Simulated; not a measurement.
**V_Rh in MgRh2O4 (Fd-3m): charge-transition levels and formation energies**

Wanted: the transition levels of a vacancy in MgRh2O4 (Fd-3m), from a cell of 56 host atoms with 1 Rh taken out.

Program: an electronic-structure code. Level of theory: place-levels on PBEsol runs: charge-transition levels and formation energies with image-charge correction and potential alignment at the atomic sites. Results are calculated unless marked as measured.

## 1. The structure

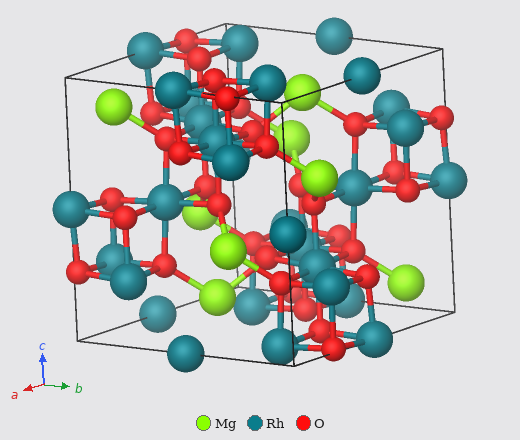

Start, viewed slightly off an axis; magnesium green, rhodium blue, oxygen red. Bonds to atoms that aren't drawn are left out. Some periodic images of atoms are drawn too.

The cell holds 55 atoms: 8 Mg, 15 Rh and 32 O. Its edges and angles: a = 8.527 Å, b = 8.527 Å, c = 8.527 Å, α = 90.0°, β = 90.0°, γ = 90.0°. It derives from MgRh2O4 (space group Fd-3m). Nearest the centre at fractional (0.375, 0.125, 0.375): O41 at 2.04 Å, O44 at 2.04 Å, O54 at 2.04 Å, O36 at 2.04 Å, O28 at 2.04 Å, O32 at 2.04 Å, Rh10 at 3.01 Å, Rh16 at 3.01 Å.

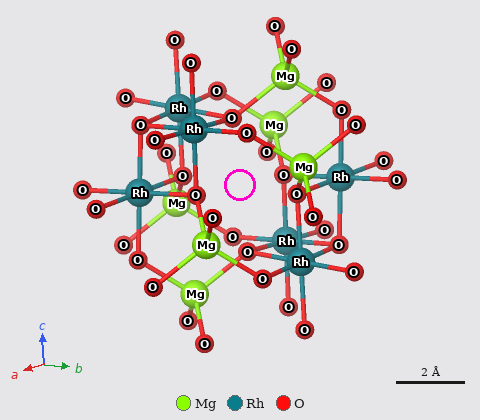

The atoms within 5 Å of the centre. A ring marks the centre wherever it is empty.

Screening for the image-charge correction: ε∞ = 7.23, ε0 = 10.77, computed on the host (DFPT, PBEsol).

The cell's shortest repeat is 8.5 Å.

## 2. What was run first

Levels follow from differences of total energies between charge states, each relaxed by itself.

Random displacements of about 0.05 Å break the site symmetry at the start, so that the relaxation can reach a distorted minimum if there is one. Forces are taken at the zone centre alone. The cell holds 3 electrons more than the neutral one, with a uniform background that keeps it neutral on the whole.

One of the inputs; charge, spin and start change from state to state.

Input file qm3.relax/input.yaml:

```yaml
crystal:
  lattice:
    - [8.52662362, 0.0, 0.0]
    - [0.0, 8.52662362, 0.0]
    - [0.0, 0.0, 8.52662362]
  atoms:
    - { symbol: Mg, position: [0.25, 0.25, 0.75] }
    - { symbol: Mg, position: [0.25, 0.75, 0.25] }
    - { symbol: Mg, position: [0.75, 0.25, 0.25] }
[... 1 atom line left out ...]
    - { symbol: Mg, position: [0.0, 0.0, 0.5] }
[... 1 atom line left out ...]
    - { symbol: Mg, position: [0.5, 0.0, 0.0] }
    - { symbol: Mg, position: [0.5, 0.5, 0.5] }
    - { symbol: Rh, position: [0.375, 0.375, 0.125] }
    - { symbol: Rh, position: [0.375, 0.875, 0.625] }
[... 5 atom lines left out ...]
    - { symbol: Rh, position: [0.125, 0.375, 0.375] }
[... 2 atom lines left out ...]
    - { symbol: Rh, position: [0.625, 0.875, 0.375] }
    - { symbol: Rh, position: [0.125, 0.125, 0.125] }
[... 1 atom line left out ...]
    - { symbol: Rh, position: [0.625, 0.125, 0.625] }
[... 4 atom lines left out ...]
    - { symbol: O, position: [0.61403531, 0.88596469, 0.61403531] }
    - { symbol: O, position: [0.13596469, 0.13596469, 0.36403531] }
[... 3 atom lines left out ...]
    - { symbol: O, position: [0.36403531, 0.36403531, 0.36403531] }
[... 3 atom lines left out ...]
    - { symbol: O, position: [0.36403531, 0.13596469, 0.13596469] }
[... 4 atom lines left out ...]
    - { symbol: O, position: [0.38596469, 0.88596469, 0.38596469] }
[... 2 atom lines left out ...]
    - { symbol: O, position: [0.38596469, 0.11403531, 0.61403531] }
[... 3 atom lines left out ...]
    - { symbol: O, position: [0.13596469, 0.36403531, 0.13596469] }
[... 5 atom lines left out ...]
    - { symbol: O, position: [0.61403531, 0.11403531, 0.38596469] }
    - { symbol: O, position: [0.61403531, 0.61403531, 0.88596469] }
  host:
    repeats: [1, 1, 1]
    atoms:
      - { symbol: Mg, position: [0.25, 0.25, 0.75] }
      - { symbol: Mg, position: [0.25, 0.75, 0.25] }
      # ... 54 more atoms of the perfect host
total_charge: -3
basis:
  ecutwfc: 420
  xc_grid: 2
hamiltonian:
  xc: pbesol
kpoints:
  mp_grid: { grid: [1, 1, 1] }
scf:
  occupations: { method: fixed }
  max_iter: 60
output:
  forces: true
  charged_corrections:
    epsilon: 7.23
    static_epsilon: 10.77
    defect_position: [0.375, 0.125, 0.375]
relax:
  f_tol: 0.02
  max_steps: 80
  random_displacement: { amplitude: 0.05, seed: 7325 }
checkpoint:
  write: "../qm3.relax.run"
  compress: false
  write_wavefunctions: true
  write_every: 100000
```

Started as:

```console
$ dft run input.yaml --threads 4 --pin off --max-ram 6594MiB --backend cpu --events-out ev --progress --plain --runs-dir out
```

The run of this state that the levels use, under PBEsol:

Input file qm3.point/input.yaml:

```yaml
crystal:
  checkpoint: "../qm3.relax.run"
  host: checkpoint
total_charge: -3
basis:
  ecutwfc: 420
  xc_grid: 2
hamiltonian:
  xc: pbesol
kpoints:
  mp_grid: { grid: [1, 1, 1] }
scf:
  occupations: { method: fermi_dirac, width: 0.01 }
  max_iter: 60
output:
  forces: true
  eigenvalues: true
  charged_corrections:
    epsilon: 7.23
    static_epsilon: 10.77
    defect_position: [0.375, 0.125, 0.375]
  eigenstates: { localisation: true }
  populations: true
checkpoint:
  read: "../qm3.relax.run"
  write: "../qm3.point.run"
  compress: false
  write_wavefunctions: false
  write_every: 100000
```

Relaxations under PBEsol at the zone centre alone; times on 4 threads of Arm Neoverse V2, shared host:

```csv
charge,moment (μB),occupations,outcome,steps,largest displacement against the far atoms (Å),time
−3,0,fixed,converged,5,0.26,21 s
−2,1,fixed,converged,5,0.24,35 s
−1,0,fixed,converged,5,0.22,20 s
−1,2,fixed,converged,5,0.25,44 s
0,1,fixed,converged,6,0.24,61 s
0,3,fixed,not converged,1,-,45 s
0,3,fermi-dirac,converged,17,0.26,3.3 min
+1,0,fixed,not converged,-,-,14 s
+1,0,fermi-dirac,converged,22,0.26,1.8 min
+1,2,fixed,converged,12,0.25,2.2 min
```

Single points under PBEsol at the zone centre alone; times on 4 threads of Arm Neoverse V2, shared host:

```csv
charge,moment (μB),occupations,outcome,time
−3,0,fermi-dirac,converged,4 s
−2,1,fermi-dirac,converged,13 s
−1,0,fermi-dirac,converged,4.3 s
−1,2,fermi-dirac,converged,14 s
0,1,fermi-dirac,converged,16 s
0,3,fermi-dirac,converged,13 s
+1,0,fermi-dirac,converged,3.3 s
+1,2,fermi-dirac,converged,18 s
```

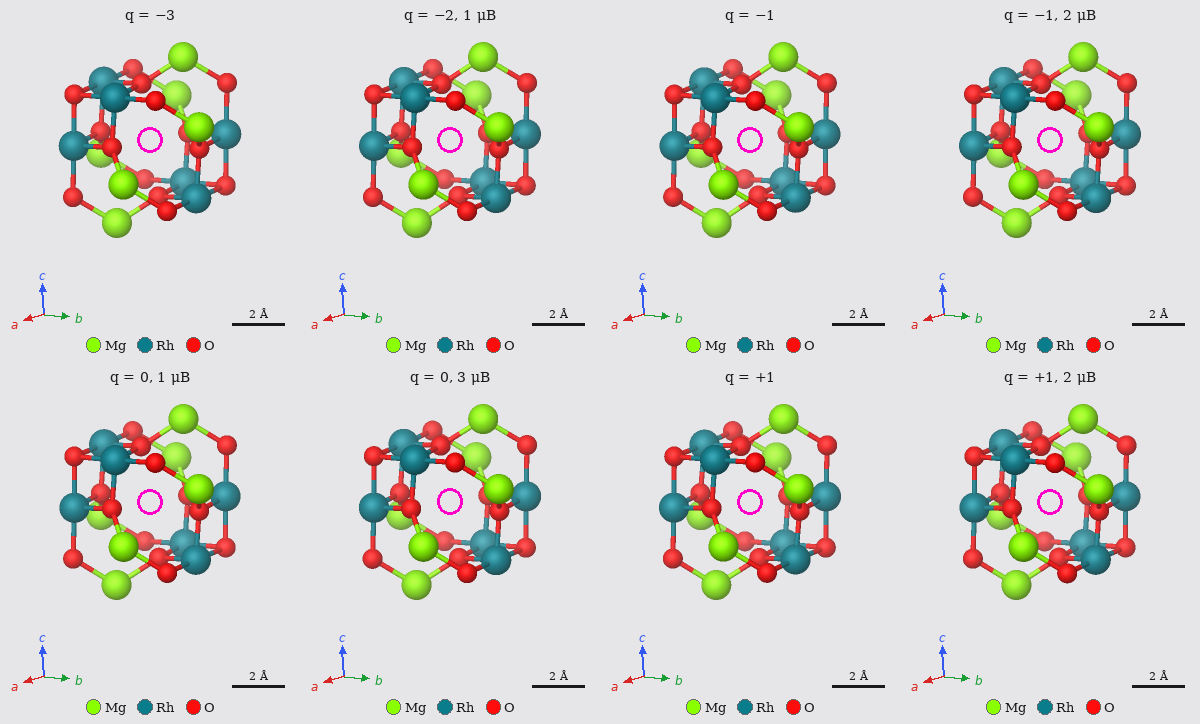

The structures near the centre after relaxation with PBEsol, by charge. A ring marks the centre wherever it is empty.

Distances (Å) from the ideal centre to the nearest atoms after relaxation with PBEsol:

```csv
charge,moment (μB),1.,2.,3.,4.,5.,6.
−3,0,O 2.28,O 2.28,O 2.28,O 2.29,O 2.29,O 2.29
−2,1,O 2.26,O 2.26,O 2.27,O 2.27,O 2.27,O 2.27
−1,0,O 2.24,O 2.25,O 2.25,O 2.25,O 2.26,O 2.26
−1,2,O 2.27,O 2.27,O 2.27,O 2.27,O 2.28,O 2.28
0,1,O 2.26,O 2.26,O 2.27,O 2.27,O 2.27,O 2.27
0,3,O 2.28,O 2.28,O 2.28,O 2.28,O 2.29,O 2.29
+1,0,O 2.25,O 2.27,O 2.27,O 2.28,O 2.28,O 2.29
+1,2,O 2.26,O 2.26,O 2.26,O 2.27,O 2.27,O 2.27
```

## 3. place-levels, PBEsol

A charged cell interacts with its images and the background, and its potential has another zero than the host's. place-levels removes the first by a point-charge model, screened by the static dielectric constant since the ions have relaxed around the charge, and the second by comparing potentials at atoms far from the defect.

The host is a run of the defect-free crystal in the same cutoffs, grids and k-points, so that basis and sampling errors cancel in part in the differences. Chemical potentials are energies per atom of Rh (fcc), run with the same functional and cutoff.

Input file levels.point.yaml:

```yaml
host:
  run: host.point.run
states: [qm3.point.run, qm2_M1.point.run, qm1.point.run, qm1_M2.point.run, q0_M1.point.run, q0_M3.point.run, qp1.point.run, qp1_M2.point.run]
geometry_from:
  qm3.point.run: qm3.relax.run
  qm2_M1.point.run: qm2_M1.relax.run
  qm1.point.run: qm1.relax.run
  qm1_M2.point.run: qm1_M2.relax.run
  q0_M1.point.run: q0_M1.relax.run
  q0_M3.point.run: q0_M3.relax_smeared.run
  qp1.point.run: qp1.relax_smeared.run
  qp1_M2.point.run: qp1_M2.relax.run
  host.point.run: host.relax.run
chemical_potentials:
  Rh:
    energy: -6338.748191
    dataset: <sha256 of the dataset>
```

Started as:

```console
$ dft place-levels levels.point.yaml -- --threads 4 --pin off --max-ram 6594MiB
```

Numbers of over 12 decimals in the logs are rounded to 6 here.

The program printed:

```text
[... repeated set-up lines and file paths are left out, and long positions are rounded to six places ...]
(+1/0) 0.005 eV beneath the valence edge (-0.134 eV without the band-filling correction), in the valence band
(0/-1) 0.277 eV above the valence edge, 0.775 eV under the conduction edge
(-1/-2) 1.047 eV above the valence edge, 0.005 eV under the conduction edge
(-2/-3) 1.052 eV above the valence edge (+1.450 eV without the band-filling correction), 0.000 eV under the conduction edge
formation energy of charge +1: -0.055 eV with the Fermi level at the valence edge
formation energy of charge 0: -0.059 eV with the Fermi level at the valence edge
formation energy of charge -1: +0.217 eV with the Fermi level at the valence edge
formation energy of charge -2: +1.265 eV with the Fermi level at the valence edge
formation energy of charge -3: +2.317 eV with the Fermi level at the valence edge
  edges by pbesol, gap 1.052 eV; the host is sampled to repeats of 8.53 Å
  the defect's cells are sampled to repeats of 8.53 Å, like sampling
  charge +1: -128325.4058 eV with its correction of -0.609 eV, at epsilon 10.77, aligned at sites: -0.8641 eV, mean over 29 atomic sites at or beyond 4.26 Å from the defect at [0.3750, 0.1250, 0.3750], with -0.000000 for the charge's moments and without [...]
  states[7] (qp1_M2.point.run): levels filled in part (TS 0.003 eV): its energy is of no whole electron's
  charge 0: +0.000 eV for its dipole among its images, +0.000 omitted
  charge -1: -128300.9132 eV with its correction of +0.847 eV, at epsilon 10.77, aligned at sites: -0.6244 eV, mean over 29 atomic sites at or beyond 4.26 Å from the defect at [0.3750, 0.1250, 0.3750], with +0.000000 for the charge's moments and without [...]
  charge -2: -128287.6910 eV with its correction of +2.000 eV, at epsilon 10.77, aligned at sites: -0.5550 eV, mean over 29 atomic sites at or beyond 4.26 Å from the defect at [0.3750, 0.1250, 0.3750], with -0.000000 for the charge's moments and without [...]
  charge -3: -128274.0665 eV with its correction of +3.382 eV, at epsilon 10.77, aligned at sites: -0.4601 eV, mean over 29 atomic sites at or beyond 4.26 Å from the defect at [0.3750, 0.1250, 0.3750], with -0.000000 for the charge's moments and without [...]
  charge +1: states[6] (qp1.point.run) stands 0.038 eV higher, with a moment of 0.00 μB against 2.00
  states[6] (qp1.point.run): levels filled in part (TS 0.016 eV): its energy is of no whole electron's
  charge 0: states[5] (q0_M3.point.run) stands 0.391 eV higher, with a moment of 3.00 μB against 1.00
  states[5] (q0_M3.point.run): levels filled in part (TS 0.014 eV): its energy is of no whole electron's
  charge -1: states[3] (qm1_M2.point.run) stands 0.208 eV higher, with a moment of 2.00 μB against 0.00
  of the host: its band edges are its mesh's, and a band can turn off it. A run with kpoints.band_path: { path: [VBM, CBM], npoints: 1 } finds the zone's; [...]
  of states[7] (qp1_M2.point.run): how wide its charge is, is not read beside other atoms or cores, and a band state would take no correction. [...]
  of states[4] (q0_M1.point.run): its only k-point is the zone centre, where a defect's energies can be off by tenths of an eV or more: see "From the zone centre to a mesh" in the quickstart; [...]
  of states[2] (qm1.point.run): how wide its charge is, is not read beside other atoms or cores, and a band state would take no correction. [...]
  of states[1] (qm2_M1.point.run): how wide its charge is, is not read beside other atoms or cores, and a band state would take no correction. [...]
  of states[0] (qm3.point.run): how wide its charge is, is not read beside other atoms or cores, and a band state would take no correction. [...]
  of states[6] (qp1.point.run): how wide its charge is, is not read beside other atoms or cores, and a band state would take no correction. [...]
  of states[5] (q0_M3.point.run): its only k-point is the zone centre, where a defect's energies can be off by tenths of an eV or more: see "From the zone centre to a mesh" in the quickstart; [...]
  of states[3] (qm1_M2.point.run): how wide its charge is, is not read beside other atoms or cores, and a band state would take no correction. [...]
```

It took 0.53 s on 4 threads of Arm Neoverse V2, shared host.

Under PBEsol the gap is 1.05 eV, (+1/0) 0.00 (with band filling), (0/−1) 0.28, (−1/−2) 1.05, (−2/−3) 1.05 (with band filling) eV.

Levels between the charges placed, in eV above the valence top:

```csv
,gap (eV),(+1/0),(0/−1),(−1/−2),(−2/−3)
PBEsol,1.05,0.00,0.28,1.05,1.05
```

Corrections by state:

```csv
charge,moment (μB),image terms and alignment (eV),band filling (eV),ε used,"over the lowest of its charge, as the program ranks them, band filling apart (eV)"
+1,2.0,-0.609,-0.129,10.77,0.000
0,1.0,0.000,-,-,0.000
−1,0.0,0.847,-,10.77,0.000
−2,1.0,2.000,-,10.77,0.000
−3,0.0,3.382,-0.398,10.77,0.000
+1,0.0,-0.585,-,10.77,0.038
0,3.0,0.000,-,-,0.391
−1,2.0,0.829,-,10.77,0.208
```

From the program's caveats on the states, each cut to its opening words:

- charge +1 (2 μB), −1, −2 (1 μB), −3, +1, −1 (2 μB): how wide its charge is, is not read beside other atoms or cores, and a band state would take no correction
- charge +1 (2 μB), 0 (1 μB), −1, −2 (1 μB), −3, +1, 0 (3 μB), −1 (2 μB): its only k-point is the zone centre, where a defect's energies can be off by tenths of an eV or more
- charge +1 (2 μB): a band-filling correction moves a carrier to the host's band edge, which changes its energy by -0.129 eV
- charge +1 (2 μB): its alignment with the host at atomic sites is doubtful: the mean over the far sites moves by +0.1427 eV from their farther parts to their nearer, more than [...]
- charge +1 (2 μB): its displacements don't fall off away from the defect: farther atoms stand 0.018 Å off the host's places
- charge +1 (2 μB): its moments are held at its close (magnetization.spin_locking), by a field of 0.009 eV a Bohr magneton, and its energy and levels are of the state that this [...]
- charge +1 (2 μB), 0 (1 μB), −2 (1 μB), 0 (3 μB), −1 (2 μB): flagged: stability check not made
- charge 0 (1 μB): its alignment with the host at atomic sites is doubtful: the mean over the far sites moves by +0.0532 eV from their farther parts to their nearer, more than [...]
- charge −3: a band-filling correction moves a carrier to the host's band edge, which changes its energy by -0.398 eV
- charge −3: its displacements don't fall off away from the defect: farther atoms stand 0.03 Å off the host's places
- charge +1: its alignment with the host at atomic sites is doubtful: the mean over the far sites moves by +0.1070 eV from their farther parts to their nearer, more than [...]
- charge +1: its displacements don't fall off away from the defect: farther atoms stand 0.017 Å off the host's places
- charge 0 (3 μB): its alignment with the host at atomic sites is doubtful: the mean over the far sites moves by +0.0929 eV from their farther parts to their nearer, more than [...]
- charge 0 (3 μB): its displacements don't fall off away from the defect: farther atoms stand 0.015 Å off the host's places

Chemical potentials of the elements' reference phases, run alike. Formation energies (elemental references), with the Fermi level at the valence top and at the conduction bottom (gap 1.05 eV):

```csv
charge,at valence top (eV),at conduction bottom (eV),correction included (eV)
+1,-0.05,1.00,-0.74
0,-0.06,-0.06,0.00
−1,0.22,-0.83,0.85
−2,1.26,-0.84,2.00
−3,2.32,-0.84,2.98
```

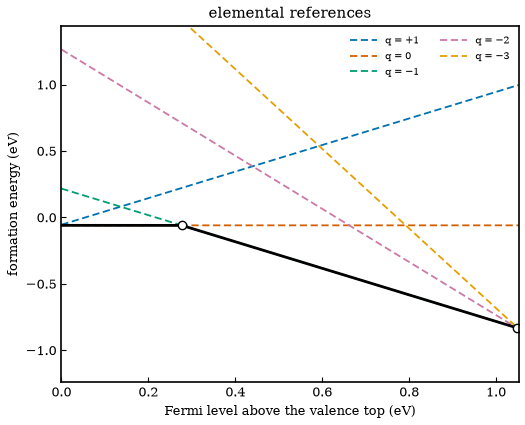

Formation energy against Fermi level; the thick line follows the lowest charge state and circles mark the transition levels.

[end of part 1 of 2]

[Logs are printed without paths, hosts, clocks, repeated set-up lines and the standing remarks that a program may print on its own settings, such as how far it seeks lower states.]

[Hosts, paths, dates, database ids (printed as entryN), source tags and the programs' standing remarks are cut or masked in the printed files.]

[Where a table of states has a column of steps, it counts the stored structures, which are thinned; the runs took as many ionic steps or more.]

[A defect's name tells the site on which it was built; relaxed atoms can leave that site.]

[For some hosts the program warned that the k-mesh of the response run may be too coarse for force constants and the static dielectric constant; such warnings are not shown here.]
